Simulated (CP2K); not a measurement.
# r2SCAN/TZV2P-MOLOPT-SCAN-GTH (core potential) run of CHCl2F (dichlorofluoromethane)

What is the energy change on altering one bond length of CHCl2F (dichlorofluoromethane) at r2SCAN/TZV2P-MOLOPT-SCAN-GTH (core potential)? 

Program for the calculation: CP2K 2026.2.

1 further run of the same task is left out (it didn't finish).

**Experimental background.**

NIST CCCBDB quotes, for the gas: dipole moment 1.29 D.

The results are compared with them further down.

### 1 Starting point

The species is CHCl2F (5 atoms), meant as a singlet with charge 0. As SMILES, `FC(Cl)Cl`. Geometry: relaxed at PBE0-D4/def2-TZVP.

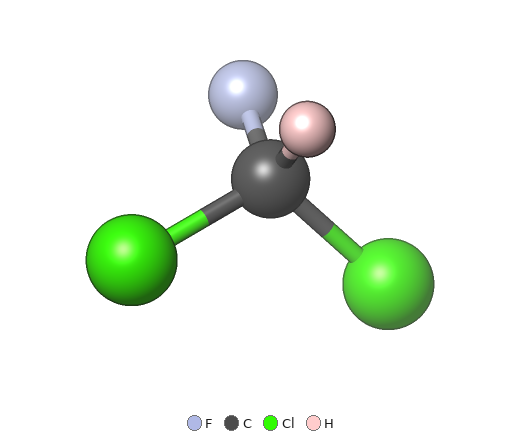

Viewed from a chosen angle; fluorine light blue, carbon dark grey, chlorine green, hydrogen pink.

### 2 The energy at r2SCAN/TZV2P-MOLOPT-SCAN-GTH (core potential)

The input, qs.inp:

```
&GLOBAL
   PROJECT qs
   RUN_TYPE ENERGY
   PRINT_LEVEL MEDIUM
&END GLOBAL

&FORCE_EVAL
   METHOD QUICKSTEP
   &DFT
      BASIS_SET_FILE_NAME BASIS_MOLOPT_UZH
      POTENTIAL_FILE_NAME POTENTIAL_UZH
      CHARGE 0
      MULTIPLICITY 1
      ! Quickstep
      &QS
         METHOD GPW
         EPS_DEFAULT 1.0E-10
      &END QS
      ! real-space grids
      &MGRID
         CUTOFF 550
         REL_CUTOFF 50
         NGRIDS 4
      &END MGRID
      ! isolated system
      &POISSON
         PERIODIC NONE
         POISSON_SOLVER MULTIPOLE
      &END POISSON
      &SCF
         SCF_GUESS ATOMIC
         EPS_SCF 1.0E-06
         MAX_SCF 50
         &OT ON
            MINIMIZER DIIS
            PRECONDITIONER FULL_ALL
         &END OT
         &OUTER_SCF
            EPS_SCF 1.0E-06
            MAX_SCF 10
         &END OUTER_SCF
      &END SCF
      &XC
         &XC_FUNCTIONAL
            &MGGA_X_R2SCAN
            &END MGGA_X_R2SCAN
            &MGGA_C_R2SCAN
            &END MGGA_C_R2SCAN
         &END XC_FUNCTIONAL
      &END XC
      ! extra output
      &PRINT
         &MOMENTS
            PERIODIC F
            REFERENCE COM
            MAX_MOMENT 1
         &END MOMENTS
         &MO_CUBES
            NLUMO 5
            NHOMO -1
            WRITE_CUBE F
         &END MO_CUBES
         &HIRSHFELD OFF
         &END HIRSHFELD
      &END PRINT
   &END DFT
   &SUBSYS
      ! box in angstrom
      &CELL
         ABC [angstrom] 9.6 9 9.4
         PERIODIC NONE
      &END CELL
      &COORD
         F     -0.590600     0.132500     1.230400
         C      0.006400     0.099400     0.030700
         Cl     1.459900    -0.886800     0.126900
         Cl    -1.120400    -0.525200    -1.167100
         H      0.294600     1.106400    -0.262500
      &END COORD
      &TOPOLOGY
         &CENTER_COORDINATES
         &END CENTER_COORDINATES
      &END TOPOLOGY
      &KIND F
         BASIS_SET TZV2P-MOLOPT-SCAN-GTH-q7
         POTENTIAL GTH-SCAN-q7
      &END KIND
      &KIND C
         BASIS_SET TZV2P-MOLOPT-SCAN-GTH-q4
         POTENTIAL GTH-SCAN-q4
      &END KIND
      &KIND Cl
         BASIS_SET TZV2P-MOLOPT-SCAN-GTH-q7
         POTENTIAL GTH-SCAN-q7
      &END KIND
      &KIND H
         BASIS_SET TZV2P-MOLOPT-SCAN-GTH-q1
         POTENTIAL GTH-SCAN-q1
      &END KIND
   &END SUBSYS
&END FORCE_EVAL
```

Launch:

```sh
$ OMP_NUM_THREADS=1 cp2k.psmp -i qs.inp > qs.out 2>&1
```

The program printed:

```text
CP2K| version string:                                       CP2K version 2026.2
[...]
 GLOBAL| Method name                                                        CP2K
[...]
 GLOBAL| Run type                                                         ENERGY
[...]
 DFT| Spin restricted Kohn-Sham (RKS) calculation                            RKS
 DFT| Multiplicity                                                             1
[...]
 DFT| Charge                                                                   0
[...]
 FUNCTIONAL| MGGA_X_R2SCAN:
[...]
 FUNCTIONAL| MGGA_C_R2SCAN:
[...]
 QS| Method:                                                                 GPW
[...]
 QS| Density cutoff [a.u.]:                                                275.0
[...]
 QS| Relative density cutoff [a.u.]:                                        25.0
[...]
                             - Atoms:                                          5
[...]
                             - Spherical basis functions:                    130
[...]
 Number of electrons:                                                         26
[...]
     1 OT DIIS     0.15E+00    2.3     0.09837064       -58.4509551187 -5.85E+01
[...]
    26 OT DIIS     0.15E+00    2.6     0.00000093       -60.4782340102  9.87E-10
  *** SCF run converged in    26 steps ***
[...]
  Overlap energy of the core charge distribution:               0.00000028051910
  Self energy of the core charge distribution:               -147.99056115227566
  Core Hamiltonian energy:                                     38.28671302903366
  Hartree energy:                                              61.80806563677174
  Exchange-correlation energy:                                -12.58245180421536
  Total energy:                                               -60.47823401016654
[...]
                     Mulliken Population Analysis
 #  Atom  Element  Kind  Atomic population                           Net charge
       1     F        1          7.178592                             -0.178592
       2     C        2          3.417412                              0.582588
       3     Cl       3          7.219662                             -0.219662
       4     Cl       3          7.219918                             -0.219918
       5     H        4          0.964416                              0.035584
 # Total charge                             26.000000                 -0.000000
[...]
  Dipole moment [Debye]
    X=  0.3794776E+00 Y=  0.1108564E+01 Z= -0.4361487E+00  Total=      1.2502569
[...]
 WARNING : did not converge in ot_eigensolver
 number of iterations          299  exceeded maximum
 current gradient / target gradient   8.6827299712072855E-004  /    1.0000000000000001E-005
[...]
 HOMO - LUMO gap [eV] :    6.791934
 ENERGY| Total FORCE_EVAL ( QS ) energy [hartree]            -60.478234010166538
[...]
```

It took 74 s on 1 thread of Arm Neoverse V1, shared host; peak memory 1 GiB.

### 3 The distorted shape

The input, mol.inp:

```
&FORCE_EVAL
  METHOD QS
  &DFT
    BASIS_SET_FILE_NAME BASIS_MOLOPT_UZH
    POTENTIAL_FILE_NAME POTENTIAL_UZH
    CHARGE 0
    MULTIPLICITY 1
    # Quickstep
    &QS
      METHOD GPW
      EPS_DEFAULT 1.0E-10
    &END QS
    &MGRID
      CUTOFF 550
      REL_CUTOFF 50
      NGRIDS 4
    &END MGRID
    &POISSON
      PERIODIC NONE
      POISSON_SOLVER MULTIPOLE
    &END POISSON
    &SCF
      SCF_GUESS ATOMIC
      EPS_SCF 1.0E-06
      MAX_SCF 40
      &OT ON
        MINIMIZER CG
        PRECONDITIONER FULL_SINGLE_INVERSE
      &END OT
      &OUTER_SCF
        EPS_SCF 1.0E-06
        MAX_SCF 10
      &END OUTER_SCF
    &END SCF
    # exchange and correlation
    &XC
      &XC_FUNCTIONAL
        &MGGA_X_R2SCAN
        &END MGGA_X_R2SCAN
        &MGGA_C_R2SCAN
        &END MGGA_C_R2SCAN
      &END XC_FUNCTIONAL
    &END XC
    # extra output
    &PRINT
      &MOMENTS
        PERIODIC F
        REFERENCE COM
        MAX_MOMENT 1
      &END MOMENTS
      &MO_CUBES
        NLUMO 3
        NHOMO -1
        WRITE_CUBE F
      &END MO_CUBES
      &HIRSHFELD OFF
      &END HIRSHFELD
    &END PRINT
  &END DFT
  &SUBSYS
    &CELL
      ABC [angstrom] 9.6 9 10
      PERIODIC NONE
    &END CELL
    &COORD
      F     -0.889116     0.149051     1.830283
      C      0.006400     0.099400     0.030700
      Cl     1.459900    -0.886800     0.126900
      Cl    -1.120400    -0.525200    -1.167100
      H      0.294600     1.106400    -0.262500
    &END COORD
    &TOPOLOGY
      &CENTER_COORDINATES
      &END CENTER_COORDINATES
    &END TOPOLOGY
    &KIND F
      BASIS_SET TZV2P-MOLOPT-SCAN-GTH-q7
      POTENTIAL GTH-SCAN-q7
    &END KIND
    &KIND C
      BASIS_SET TZV2P-MOLOPT-SCAN-GTH-q4
      POTENTIAL GTH-SCAN-q4
    &END KIND
    &KIND Cl
      BASIS_SET TZV2P-MOLOPT-SCAN-GTH-q7
      POTENTIAL GTH-SCAN-q7
    &END KIND
    &KIND H
      BASIS_SET TZV2P-MOLOPT-SCAN-GTH-q1
      POTENTIAL GTH-SCAN-q1
    &END KIND
  &END SUBSYS
&END FORCE_EVAL
&GLOBAL
  PROJECT_NAME mol
  RUN_TYPE ENERGY
  PRINT_LEVEL MEDIUM
&END GLOBAL
```

Launch:

```sh
$ OMP_NUM_THREADS=1 cp2k.psmp mol.inp > mol.out
```

The program printed:

```text
CP2K| version string:                                       CP2K version 2026.2
[...]
 GLOBAL| Method name                                                        CP2K
[...]
 GLOBAL| Run type                                                         ENERGY
[...]
 DFT| Spin restricted Kohn-Sham (RKS) calculation                            RKS
 DFT| Multiplicity                                                             1
[...]
 DFT| Charge                                                                   0
[...]
 FUNCTIONAL| MGGA_X_R2SCAN:
[...]
 FUNCTIONAL| MGGA_C_R2SCAN:
[...]
 QS| Method:                                                                 GPW
[...]
 QS| Density cutoff [a.u.]:                                                275.0
[...]
 QS| Relative density cutoff [a.u.]:                                        25.0
[...]
                             - Atoms:                                          5
[...]
                             - Spherical basis functions:                    130
[...]
 Number of electrons:                                                         26
[...]
     1 OT CG       0.80E-01    2.2     0.10985342       -59.1165996614 -5.91E+01
[...]
     3 OT CG       0.95E-02    2.6     0.00000098       -60.3889977925  6.42E-12
  *** SCF run converged in     3 steps ***
[...]
  Overlap energy of the core charge distribution:               0.00000027851503
  Self energy of the core charge distribution:               -147.99056115227566
  Core Hamiltonian energy:                                     37.68233602486565
  Hartree energy:                                              62.30395161294773
  Exchange-correlation energy:                                -12.38472455651430
  Total energy:                                               -60.38899779246154
[...]
                     Mulliken Population Analysis
 #  Atom  Element  Kind  Atomic population                           Net charge
       1     F        1          7.397891                             -0.397891
       2     C        2          3.430975                              0.569025
       3     Cl       3          7.101265                             -0.101265
       4     Cl       3          7.101189                             -0.101189
       5     H        4          0.968680                              0.031320
 # Total charge                             26.000000                 -0.000000
[...]
  Dipole moment [Debye]
    X=  0.1744718E+01 Y=  0.3339604E+00 Z= -0.3363052E+01  Total=      3.8033782
[...]
 HOMO - LUMO gap [eV] :    3.444036
 ENERGY| Total FORCE_EVAL ( QS ) energy [hartree]            -60.388997792461538
[...]
```

Run time: 19 min. Hardware: 1 thread of Arm Neoverse V1, shared host; peak memory 1.1 GiB.

### 4 Results

At r2SCAN/TZV2P-MOLOPT-SCAN-GTH (core potential):

| quantity | value |
| --- | --- |
| first shape: total energy | -60.47823 Eh |
| first shape: dipole moment | 1.25 D |
| first shape: HOMO energy | -8.00 eV |
| first shape: LUMO energy | -1.21 eV |
| first shape: HOMO–LUMO gap | 6.79 eV |
| distorted shape: total energy | -60.38900 Eh |
| distorted shape: dipole moment | 3.80 D |
| distorted shape: HOMO energy | -8.06 eV |
| distorted shape: LUMO energy | -4.62 eV |
| distorted shape: HOMO–LUMO gap | 3.44 eV |
| energy change with the F1–C2 bond stretched from 1.340 to 2.011 Å | 2.428 eV |

One bond (distorted shape) is far stretched, which a spin-restricted single reference describes badly; a broken-symmetry solution may lie lower. With the F1–C2 bond stretched from 1.340 to 2.011 Å the energy rises by 2.43 eV (234 kJ/mol). The first shape isn't relaxed at this level, so the change isn't measured from a minimum. A restricted reference can't describe the breaking bond well at this length. Experiment gives 1.29 D for the dipole moment (NIST CCCBDB), so the computed value is 0.04 D (3 %) too low.
